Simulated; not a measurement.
# Band structures of GaP and InP

GaP and InP in one structure type (F4̄3m), both computed with PBE. They differ in one element alone, Ga and In, which stand in one column of the periodic table. Each panel has its zero at its own valence-band top.

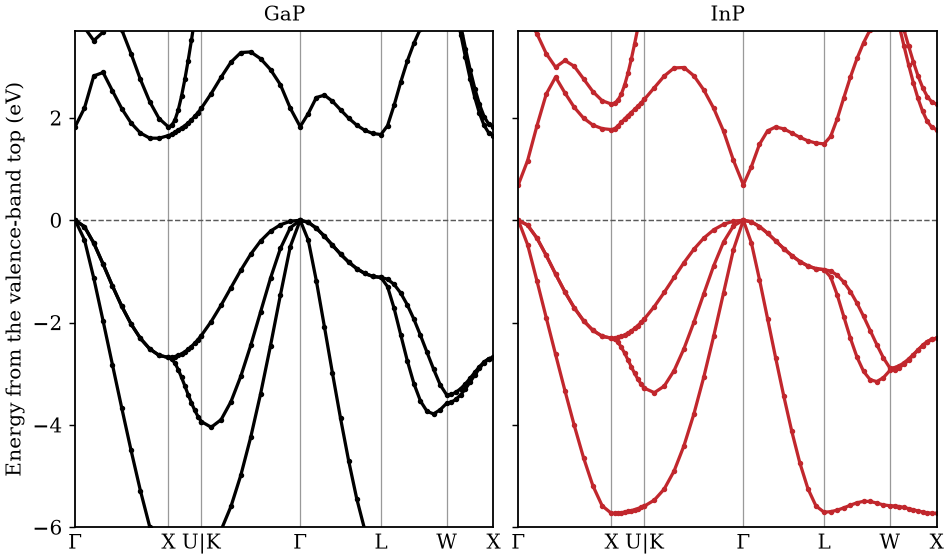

| compound | a (Å) | gap on the path (eV) | kind | valence top | conduction bottom |
| --- | --- | --- | --- | --- | --- |
| GaP | 5.45 | 1.60 | indirect | Γ | between X and Γ (about 10 % of the way from X) |
| InP | 5.87 | 0.69 | direct | Γ | Γ |

From GaP to InP the gap falls, from 1.60 to 0.69 eV. GaP is indirect and InP is direct. Spin–orbit coupling is left out, which matters most for the heaviest of them.

Run times and hardware (SCF and bands, PBE, 2 atoms, k-mesh 8×8×8, cutoff 420 eV), all on 1 × NVIDIA H100 80GB HBM3 (shared by up to 6 runs) with 3 threads of AMD EPYC 7R13 (Zen 3), shared host:

| formula | wall time |
| --- | --- |
| GaP | 13 s |
| InP | 5.9 s |
